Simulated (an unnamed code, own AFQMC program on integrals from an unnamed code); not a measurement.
# NHO (singlet): quantum Monte Carlo beside coupled cluster, cc-pVDZ, part 2 of 2

unnamed code, Gaussian basis, and an in-house AFQMC program on its integrals; all values are calculated; cc-pVDZ, frozen cores. The steps go on from the part before.

### Step 14. Free-projection AFQMC, CISD trial on RHF (settings varied)

It reads the integrals that the CCSD(T) run on this determinant wrote.

Command:

```sh
> afqmc ham --method free --trial cisd --walkers 200 --time-step 0.08 --max-blocks 120 --target-error 0.00084 --factor-cut 1e-05 --seed 8765 --times 0.0,0.4,0.8,1.6,2.4 --taylor-order 6
```

Log:

```text
orbitals 31  electrons 6 6  factors 233 of 309
reference energy -129.79999973 Eh
CCSD correlation -0.35861234 Eh in 13 cycles, weight of the determinant in the CISD state 0.8857
repeat  energy at the last time / Eh  error
    10  -130.172713  0.001284
    20  -130.173950  0.001077
    30  -130.173872  0.000871
    40  -130.173625  0.000764
time / (1/Eh)  energy / Eh  error  mean overlap
  0.00  -130.158123  0.000419  1.1293
  0.40  -130.169214  0.000438  1.1223
  0.80  -130.169994  0.000449  1.1387
  1.60  -130.172719  0.000603  1.1224
  2.40  -130.173413  0.000771  1.0839
energy -130.173413 +/- 0.000771 Eh
```

Hardware: 1 thread of Arm Neoverse V1, shared host.

Energy -3542.1990 ± 0.0210 eV. Caveats: remainder of the start not in the error.

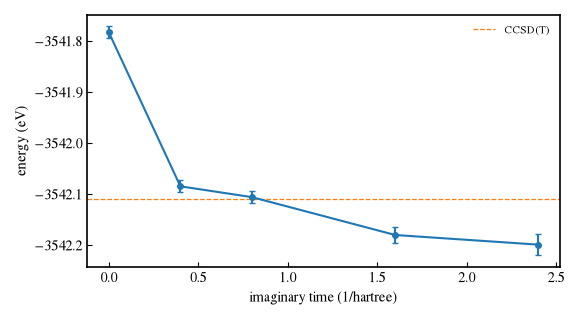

Energy against projection time, with error bars.

### Step 15. UHF

in.yaml reads:

```yaml
crystal:
  periodic: [false, false, false]
  atoms:
    - {symbol: N, position_ang: [0.000000, -0.133916, 0.588487]}
    - {symbol: O, position_ang: [0.000000, 0.066844, -0.584306]}
    - {symbol: H, position_ang: [0.000000, 0.799908, 1.097088]}
basis:
  gaussian: {orbitals: cc-pVDZ}
magnetization: {spin_polarized: true, initial_magnetization: 0}
hamiltonian: {xc: hf}
output: {orbitals: {seedname: orbitals}}
```

Command:

```sh
> dft run in.yaml --threads 1 --pin off --events-out ev --progress --plain --max-ram 1843MiB
```

Log, shortened:

```text
Functional definition: HF
  name "HF"
  cite "Fock, Z. Phys. 61, 126 (1930) doi:10.1007/BF01340294"
  parent pbe
[...]
309 factors; integrals over basis functions are off by at most 1.7e-3 eV
[...]
mean field -3532.12857696 eV, -129.8033310407 hartree, gradient 8.9e-6 eV, S^2 0.406708; 6 other end points of the search recorded, 0 dependent functions left out
reference -3532.12857696 eV, -129.8033310407 hartree; 8, 8 occupied and 25, 25 virtual orbitals, 309 factors
Total energy: -3532.12857696 eV, -129.8033310407 hartree
```

Wall time 0.45 s (1 thread of Arm Neoverse V1, shared host); peak memory 0.29 GiB.

From the report: ⟨S²⟩ of the determinant 0.407 (pure singlet: 0.00).

### Step 16. CCSD(T) on UHF

in.yaml, as its differences from that of step 15:

```diff
@@ -9,3 +9,2 @@
 magnetization: {spin_polarized: true, initial_magnetization: 0}
-hamiltonian: {xc: hf}
-output: {orbitals: {seedname: orbitals}}
+correlation: {method: ccsd_t, electrons: outside_noble_gas, hamiltonian_folder: ham}
```

Same command.

Log, shortened:

```text
Functional definition: HF
  name "HF"
  cite "Fock, Z. Phys. 61, 126 (1930) doi:10.1007/BF01340294"
  parent pbe
[...]
309 factors; integrals over basis functions are off by at most 1.7e-3 eV
[...]
mean field -3532.12857696 eV, -129.8033310407 hartree, gradient 3.7e-6 eV, S^2 0.406708; 13 other end points of the search recorded, 0 dependent functions left out
[...]
reference -3532.12857696 eV, -129.8033310407 hartree; 6, 6 occupied and 25, 25 virtual orbitals, 309 factors
second order -8.82612341 eV of doubles, -0.00000000 eV of singles
cycle   1  -9.57751535 eV  change   -5.1e-3 eV  update   1.1e-2
[...]
cycle  14  -9.65031078 eV  change   -1.7e-6 eV  update   8.2e-6
perturbative correction -0.29995214 eV, -0.0110230379 hartree
Total energy: -3542.07883988 eV, -130.1689964585 hartree
```

It took 1.8 s on 1 thread of Arm Neoverse V1, shared host; peak memory 0.29 GiB.

From the report: ⟨S²⟩ of the determinant 0.407 (pure singlet: 0.00); correlation -9.9503 eV; T1 0.082; largest double amplitude 0.12.

This run also writes the integrals to the folder ham.

### Step 17. CCSDT(Q) on UHF

in.yaml, as its differences from that of step 16:

```diff
@@ -9,2 +9,2 @@
 magnetization: {spin_polarized: true, initial_magnetization: 0}
-correlation: {method: ccsd_t, electrons: outside_noble_gas, hamiltonian_folder: ham}
+correlation: {method: ccsdt_q, electrons: outside_noble_gas}
```

The command is unchanged.

Log, shortened:

```text
Functional definition: HF
  name "HF"
  cite "Fock, Z. Phys. 61, 126 (1930) doi:10.1007/BF01340294"
  parent pbe
[...]
573 factors; integrals over basis functions are off by at most 1.8e-7 eV
[...]
mean field -3532.12862503 eV, -129.8033328070 hartree, gradient 3.7e-6 eV, S^2 0.406736; 13 other end points of the search recorded, 0 dependent functions left out
[...]
reference -3532.12862503 eV, -129.8033328070 hartree; 6, 6 occupied and 25, 25 virtual orbitals, 573 factors
second order -8.82614364 eV of doubles, -0.00000000 eV of singles
cycle   1  -8.94301078 eV  change   -1.2e-1 eV  update   1.0e-1
[...]
cycle  31  -9.98728359 eV  change    1.3e-7 eV  update   2.3e-7
perturbative correction -0.04728557 eV, -0.0017377126 hartree
Total energy: -3542.16319419 eV, -130.1720964220 hartree
```

Run time: 26 s. Hardware: 1 thread of Arm Neoverse V1, shared host; peak memory 0.29 GiB.

From the report: ⟨S²⟩ of the determinant 0.407 (pure singlet: 0.00); correlation -10.0346 eV; T1 0.092; largest double amplitude 0.13.

### Step 18. Phaseless AFQMC, CISD trial on UHF

It reads the integrals that the CCSD(T) run on this determinant wrote.

Command:

```sh
> afqmc ham --method phaseless --trial cisd --walkers 90 --populations 1 --least-time 40 --time-step 0.005 --steps-per-block 50 --equilibration-blocks 28 --max-blocks 300 --target-error 0.00042 --factor-cut 1e-05 --start spin_pure --seed 7326 --release-times 0.24,0.51,0.99,1.62,2.4 --release-step 0.03 --release-every 4 --taylor-order 6
```

Log:

```text
orbitals 31  electrons 6 6  factors 233 of 309
reference energy -129.80333104 Eh
CCSD correlation -0.35464221 Eh in 20 cycles, weight of the determinant in the CISD state 0.7589
energy of the start -130.116804 Eh
 block  time / (1/Eh)  mean weight  energy / Eh
     1     0.250  1.0018  -130.140948
     2     0.500  0.9983  -130.158826
     3     0.750  1.0006  -130.159080
     4     1.000  0.9996  -130.167694
     5     1.250  0.9998  -130.159371
     6     1.500  1.0003  -130.162982
     7     1.750  0.9965  -130.161156
     8     2.000  1.0013  -130.167089
     9     2.250  0.9997  -130.173932
    10     2.500  1.0017  -130.175166
    15     3.750  1.0001  -130.190043
    22     5.500  0.9998  -130.178808
    29     7.250  0.9979  -130.172500
    36     9.000  0.9984  -130.164050
    43    10.750  1.0008  -130.173889
    50    12.500  0.9999  -130.152829
    57    14.250  0.9994  -130.168811
    64    16.000  1.0000  -130.161924
    71    17.750  1.0010  -130.164105
    78    19.500  0.9987  -130.167492
    85    21.250  0.9978  -130.164135
    92    23.000  0.9997  -130.166674
    99    24.750  1.0001  -130.168223
   106    26.500  1.0009  -130.169800
   113    28.250  1.0008  -130.171050
   120    30.000  0.9989  -130.166362
   127    31.750  1.0029  -130.163231
   134    33.500  1.0012  -130.163429
   141    35.250  1.0018  -130.170114
   148    37.000  0.9999  -130.160053
   155    38.750  1.0016  -130.158158
   162    40.500  0.9990  -130.171487
   169    42.250  1.0024  -130.167887
   176    44.000  0.9993  -130.162749
   183    45.750  1.0011  -130.180181
   190    47.500  1.0008  -130.149922
   197    49.250  1.0011  -130.173488
   204    51.000  1.0009  -130.172901
   211    52.750  1.0005  -130.184025
   218    54.500  1.0001  -130.166375
   225    56.250  0.9991  -130.157066
   232    58.000  0.9983  -130.171110
   239    59.750  0.9995  -130.158938
   246    61.500  0.9993  -130.166321
   253    63.250  0.9989  -130.170753
   260    65.000  1.0001  -130.165998
   267    66.750  1.0018  -130.157580
   274    68.500  0.9984  -130.167901
blocks merged  error / Eh  count
     1  0.000536  252
     2  0.000648  126
     4  0.000749  63
     8  0.000904  31
    16  0.001083  15
released: time / (1/Eh)  energy / Eh  error  mean overlap
  0.24  -130.170506  0.000985  1.0022
  0.51  -130.171266  0.000865  0.9937
  0.99  -130.173533  0.001080  0.9785
  1.62  -130.171171  0.001190  0.9778
  2.40  -130.172059  0.001506  0.9670
energy -130.169372 +/- 0.000904 Eh
```

Energy -3542.0891 ± 0.0246 eV. Caveats: constraint bias not in the error; error above the target.

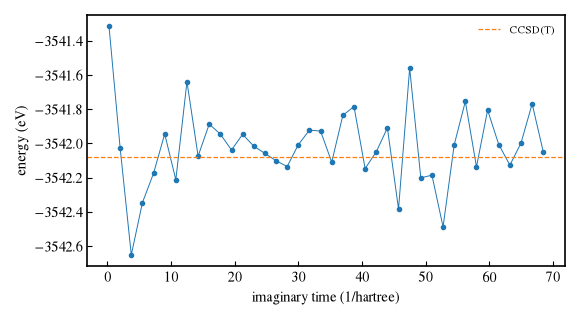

Block energies along the walk.

### Step 19. Phaseless AFQMC, single-determinant trial on UHF

It reads the integrals that the CCSD(T) run on this determinant wrote.

Command:

```sh
> afqmc ham --method phaseless --trial hf --walkers 180 --populations 1 --least-time 40 --time-step 0.005 --steps-per-block 20 --equilibration-blocks 112 --max-blocks 600 --target-error 0.00126 --factor-cut 1e-05 --start spin_pure --seed 3151 --taylor-order 6
```

Log:

```text
orbitals 31  electrons 6 6  factors 233 of 309
reference energy -129.80333104 Eh
CCSD correlation -0.35464221 Eh in 20 cycles, weight of the determinant in the CISD state 0.7589
energy of the start -129.811292 Eh
 block  time / (1/Eh)  mean weight  energy / Eh
     1     0.100  1.0011  -129.926479
     2     0.200  1.0061  -129.988886
     3     0.300  1.0023  -130.046537
     4     0.400  1.0014  -130.084115
     5     0.500  1.0017  -130.097313
     6     0.600  1.0008  -130.087278
     7     0.700  1.0027  -130.114584
     8     0.800  0.9997  -130.133505
     9     0.900  1.0010  -130.124713
    10     1.000  0.9999  -130.147522
    18     1.800  1.0011  -130.160165
    35     3.500  1.0004  -130.159554
    52     5.200  0.9997  -130.145095
    69     6.900  1.0005  -130.167270
    86     8.600  1.0023  -130.172742
   103    10.300  0.9996  -130.124324
   120    12.000  1.0001  -130.219294
   137    13.700  1.0023  -130.148845
   154    15.400  0.9987  -130.172888
   171    17.100  0.9988  -130.128117
   188    18.800  0.9985  -130.123592
   205    20.500  1.0013  -130.199300
   222    22.200  0.9994  -130.142944
   239    23.900  0.9999  -130.132818
   256    25.600  1.0011  -130.143231
   273    27.300  0.9993  -130.153175
   290    29.000  1.0001  -130.195751
   307    30.700  0.9996  -130.178962
   324    32.400  1.0015  -130.168327
   341    34.100  1.0004  -130.175425
   358    35.800  0.9972  -130.182900
   375    37.500  0.9974  -130.190608
   392    39.200  1.0015  -130.183870
   409    40.900  0.9999  -130.158865
   426    42.600  0.9984  -130.219830
   443    44.300  1.0032  -130.219427
   460    46.000  0.9979  -130.144793
   477    47.700  1.0013  -130.155574
   494    49.400  1.0002  -130.176617
   511    51.100  1.0014  -130.173149
   528    52.800  0.9983  -130.128430
   545    54.500  1.0011  -130.175038
   562    56.200  1.0010  -130.192952
   579    57.900  1.0022  -130.161306
   596    59.600  1.0011  -130.168860
   613    61.300  0.9974  -130.177233
   630    63.000  0.9977  -130.203818
   647    64.700  1.0012  -130.157906
   664    66.400  1.0038  -130.141377
   681    68.100  1.0010  -130.204758
   698    69.800  0.9983  -130.153928
blocks merged  error / Eh  count
     1  0.001133  600
     2  0.001473  300
     4  0.001881  150
     8  0.002170  75
    16  0.002487  37
    32  0.002962  18
    64  0.003793  9
energy -130.169237 +/- 0.002962 Eh
```

Energy -3542.0854 ± 0.0806 eV. Caveats: constraint bias not in the error; error above the target. The error still grows with block length (0.0677 to 0.1032 eV), so the bar may be too small.

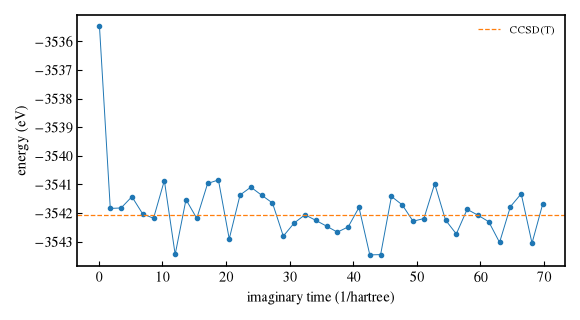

Block energies along the walk.

### Step 20. Free-projection AFQMC, CISD trial on UHF

It reads the integrals that the CCSD(T) run on this determinant wrote.

Command:

```sh
> afqmc ham --method free --trial cisd --walkers 90 --time-step 0.03 --max-blocks 80 --target-error 0.00042 --factor-cut 1e-05 --seed 5951 --times 0,0.21,0.42,0.81,1.2,1.8,2.4,3 --taylor-order 8
```

Log:

```text
orbitals 31  electrons 6 6  factors 233 of 309
reference energy -129.80333104 Eh
CCSD correlation -0.35464221 Eh in 20 cycles, weight of the determinant in the CISD state 0.7589
repeat  energy at the last time / Eh  error
    10  -130.172753  0.002157
    20  -130.174378  0.002039
    30  -130.172799  0.001789
    40  -130.171772  0.001613
    50  -130.172039  0.001466
    60  -130.172876  0.001629
    70  -130.172663  0.001451
    80  -130.172691  0.001564
time / (1/Eh)  energy / Eh  error  mean overlap
  0.00  -130.158756  0.000468  1.3192
  0.21  -130.165275  0.000504  1.3240
  0.42  -130.168503  0.000543  1.3267
  0.81  -130.169843  0.000545  1.3303
  1.20  -130.171273  0.000852  1.3396
  1.80  -130.171580  0.000992  1.3547
  2.40  -130.171031  0.001218  1.3611
  3.00  -130.172691  0.001564  1.3530
energy -130.172691 +/- 0.001564 Eh
```

Energy -3542.1794 ± 0.0426 eV. The run doesn't count as converged. Caveats: remainder of the start not in the error; start is not spin pure; error above the target.

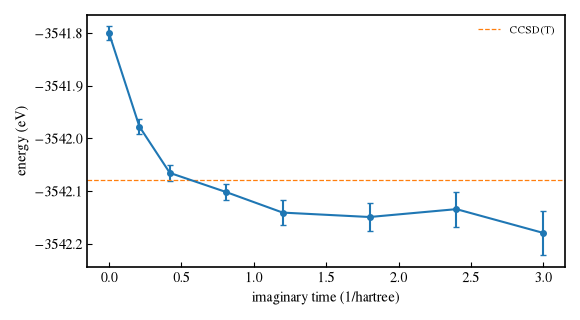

Energy against projection time, with error bars.

### Step 21. Phaseless AFQMC, CISD trial on UHF (settings varied)

It reads the integrals that the CCSD(T) run on this determinant wrote.

Command:

```sh
> afqmc ham --method phaseless --trial cisd --walkers 20 --populations 1 --least-time 40 --time-step 0.02 --steps-per-block 10 --equilibration-blocks 30 --max-blocks 100 --target-error 0.00084 --factor-cut 1e-05 --start determinant --seed 2290 --release-times 0.2,0.4 --release-step 0.02 --release-every 5 --taylor-order 6
```

Log:

```text
orbitals 31  electrons 6 6  factors 233 of 309
reference energy -129.80333104 Eh
CCSD correlation -0.35464221 Eh in 20 cycles, weight of the determinant in the CISD state 0.7589
energy of the start -130.157973 Eh
 block  time / (1/Eh)  mean weight  energy / Eh
     1     0.200  0.9846  -130.153165
     2     0.400  0.9788  -130.159513
     3     0.600  1.0026  -130.199277
     4     0.800  1.0191  -130.163503
     5     1.000  0.9800  -130.152486
     6     1.200  1.0075  -130.154696
     7     1.400  0.9918  -130.155401
     8     1.600  1.0064  -130.155756
     9     1.800  1.0046  -130.178832
    10     2.000  0.9896  -130.157080
    13     2.600  0.9921  -130.173147
    16     3.200  0.9925  -130.152281
    19     3.800  1.0140  -130.159785
    22     4.400  0.9872  -130.162055
    25     5.000  1.0309  -130.156674
    28     5.600  1.0030  -130.150069
    31     6.200  0.9798  -130.146019
    34     6.800  1.0240  -130.174233
    37     7.400  1.0039  -130.166902
    40     8.000  0.9949  -130.162740
    43     8.600  1.0212  -130.157037
    46     9.200  0.9948  -130.173180
    49     9.800  0.9919  -130.208754
    52    10.400  1.0037  -130.155807
    55    11.000  1.0161  -130.164684
    58    11.600  0.9874  -130.157641
    61    12.200  0.9946  -130.164064
    64    12.800  0.9989  -130.138933
    67    13.400  0.9805  -130.164918
    70    14.000  1.0058  -130.153408
    73    14.600  1.0122  -130.171324
    76    15.200  1.0154  -130.161526
    79    15.800  1.0281  -130.200548
    82    16.400  1.0049  -130.162306
    85    17.000  1.0224  -130.171575
    88    17.600  1.0224  -130.183421
    91    18.200  0.9841  -130.170375
    94    18.800  0.9878  -130.164167
    97    19.400  1.0235  -130.166273
   100    20.000  0.9974  -130.176205
   103    20.600  0.9767  -130.181706
   106    21.200  0.9939  -130.184057
   109    21.800  1.0118  -130.165534
   112    22.400  0.9834  -130.170539
   115    23.000  0.9768  -130.157373
   118    23.600  1.0028  -130.182642
   121    24.200  0.9939  -130.159320
   124    24.800  1.0002  -130.182672
   127    25.400  1.0024  -130.149662
   130    26.000  0.9941  -130.157315
blocks merged  error / Eh  count
     1  0.001337  100
     2  0.001569  50
     4  0.001860  25
     8  0.002374  12
released: time / (1/Eh)  energy / Eh  error  mean overlap
  0.20  -130.171831  0.002687  0.9582
  0.40  -130.174624  0.002230  0.9438
energy -130.167672 +/- 0.001860 Eh
```

Energy -3542.0428 ± 0.0506 eV. The run doesn't count as converged. Caveats: constraint bias not in the error; error not settled; error above the target. The error still grows with block length (0.0427 to 0.0646 eV), so the bar may be too small.

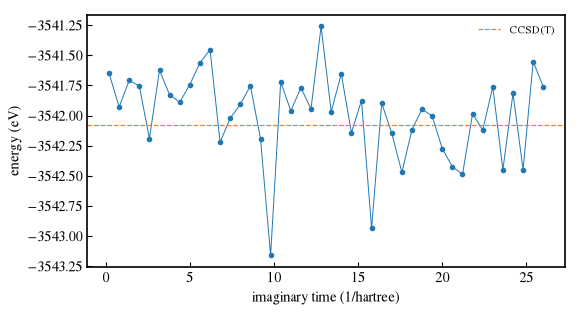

Block energies along the walk.

### Step 22. Free-projection AFQMC, CISD trial on UHF (settings varied)

It reads the integrals that the CCSD(T) run on this determinant wrote.

Command:

```sh
> afqmc ham --method free --trial cisd --walkers 200 --time-step 0.08 --max-blocks 120 --target-error 0.00084 --factor-cut 1e-05 --seed 8765 --times 0.0,0.4,0.8,1.6,2.4 --taylor-order 6
```

Log:

```text
orbitals 31  electrons 6 6  factors 233 of 309
reference energy -129.80333104 Eh
CCSD correlation -0.35464221 Eh in 20 cycles, weight of the determinant in the CISD state 0.7589
repeat  energy at the last time / Eh  error
    10  -130.173218  0.001612
    20  -130.170373  0.001741
    30  -130.170713  0.001251
    40  -130.171024  0.001184
    50  -130.170905  0.001014
time / (1/Eh)  energy / Eh  error  mean overlap
  0.00  -130.157820  0.000382  1.3174
  0.40  -130.167876  0.000479  1.3234
  0.80  -130.169371  0.000461  1.3399
  1.60  -130.171508  0.000859  1.3603
  2.40  -130.171105  0.001001  1.3563
energy -130.171105 +/- 0.001001 Eh
```

Hardware: 1 thread of Arm Neoverse V1, shared host.

Energy -3542.1362 ± 0.0272 eV. Caveats: remainder of the start not in the error; start is not spin pure.

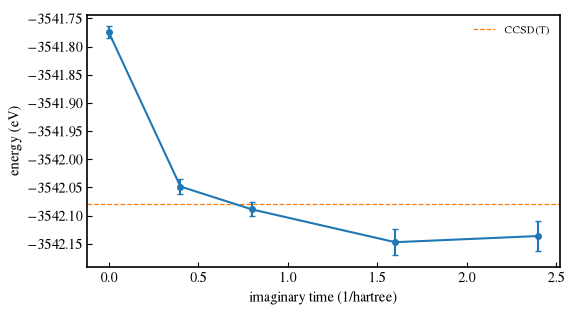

Energy against projection time, with error bars.

### Step 23. AFQMC on the ladder

On the RHF determinant, counted from CCSDT(Q) (a yardstick, not exact):

| level | energy (eV) | from CCSDT(Q) (kJ/mol) | statistical error (kJ/mol) |
| --- | --- | --- | --- |
| HF | -3532.0379 | +976.7 |  |
| MP2 | -3541.4591 | +67.7 |  |
| CCSD | -3541.7963 | +35.2 |  |
| CCSD(T) | -3542.1094 | +5.0 |  |
| CCSDT(Q) | -3542.1612 | 0.0 |  |
| Phaseless AFQMC, CISD trial, step 0.005, 90 walkers | -3542.1569 | +0.4 | 1.4 |
| Free-projection AFQMC, CISD trial, step 0.03, 90 walkers | -3542.1369 | +2.3 | 2.3 |
| Free-projection AFQMC, CISD trial, step 0.08, 200 walkers | -3542.1990 | -3.7 | 2.0 |

On the UHF determinant, counted from CCSDT(Q) (a yardstick, not exact):

| level | energy (eV) | from CCSDT(Q) (kJ/mol) | statistical error (kJ/mol) |
| --- | --- | --- | --- |
| HF | -3532.1286 | +968.2 |  |
| MP2 | -3540.9547 | +116.6 |  |
| CCSD | -3541.7789 | +37.1 |  |
| CCSD(T) | -3542.0788 | +8.1 |  |
| CCSDT(Q) | -3542.1632 | 0.0 |  |
| Phaseless AFQMC, CISD trial, step 0.005, 90 walkers | -3542.0891 | +7.2 | 2.4 |
| Phaseless AFQMC, single-determinant trial, step 0.005, 180 walkers | -3542.0854 | +7.5 | 7.8 |
| Free-projection AFQMC, CISD trial, step 0.08, 200 walkers | -3542.1362 | +2.6 | 2.6 |

The functionals' totals stand on their own zeros and serve differences with other points: PBE -3546.910 eV; r2SCAN -3548.741 eV; PBE0 -3546.739 eV; B3LYP -3550.540 eV; wB97M-V -3549.562 eV; B2PLYP -3547.477 eV.

### Step 24. Summary of results

The summary covers parts 1 to 2.

| quantity | value |
| --- | --- |
| CCSD(T) on RHF from CCSDT(Q) | +5.0 kJ/mol |
| Phaseless AFQMC, CISD trial on RHF from CCSDT(Q) | +0.4 ± 1.4 kJ/mol |
| Free-projection AFQMC, CISD trial on RHF from CCSDT(Q) | +2.3 ± 2.3 kJ/mol |
| CCSD(T) on UHF from CCSDT(Q) | +8.1 kJ/mol |
| Phaseless AFQMC, CISD trial on UHF from CCSDT(Q) | +7.2 ± 2.4 kJ/mol |
| Phaseless AFQMC, single-determinant trial on UHF from CCSDT(Q) | +7.5 ± 7.8 kJ/mol |

In words: On RHF the phaseless walk with the CISD trial lies +0.4 kJ/mol from CCSDT(Q), within three error bars. Free projection has no constraint; at the last time it gives +2.3 ± 2.3 kJ/mol. On UHF the phaseless walk with the CISD trial lies +7.2 kJ/mol from CCSDT(Q), 3 times its error bar. Error bars are statistical and leave out the constraint, the time step and what remains of the start.
